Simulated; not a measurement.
# Which transitions make the dielectric constant of CsSnI₃?

CsSnI₃ (space group Pm3̄m, No. 221), with a = 6.206 Å. The response was computed with PBE, from independent transitions between the bands, on a mesh of 6 × 6 × 6 k-points, with Gaussian lines of 0.25 eV full width.

By the Kramers–Kronig relation, ε₂ at all energies fixes ε₁ at zero, which with the ions held still is ε∞.

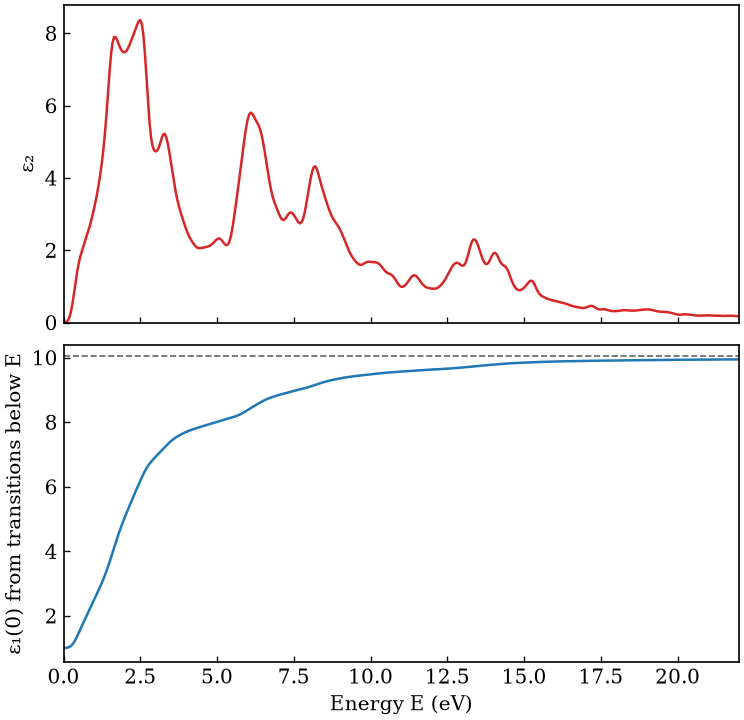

The lower curve adds up the transitions by ε₁(0) = 1 + (2/π) ∫ ε₂(E)/E dE, from zero to the energy on the axis. The dashed line marks where the run's own curve of ε₁ starts, 10.04. Half of what exceeds 1 is reached at 2.2 eV; transitions above 8 eV add 0.94. The integral ends at 9.95, within one per cent of that line. Weighted with E instead of 1/E, the same integral counts electrons: up to 22 eV it comes to 33.9 electrons for each CsSnI₃.

Local fields, left out here, as a rule lower ε∞. The attraction between electron and hole is left out; it would move strength to lower energies. Two errors of the gap work against each other: PBE as a rule makes it too small, and leaving out spin–orbit coupling, which is sizeable for I and Sn, as a rule makes it too large. As a pure bulk crystal this form is stable only at raised temperature.

Cost of the run (SCF and optical response, PBE, CsSnI3, 5 atoms, k-mesh 4×4×4, cutoff 420 eV, dense mesh 6×6×6): 25 s of wall time on 4 threads of AMD EPYC 9R45 (Zen 5), shared host.
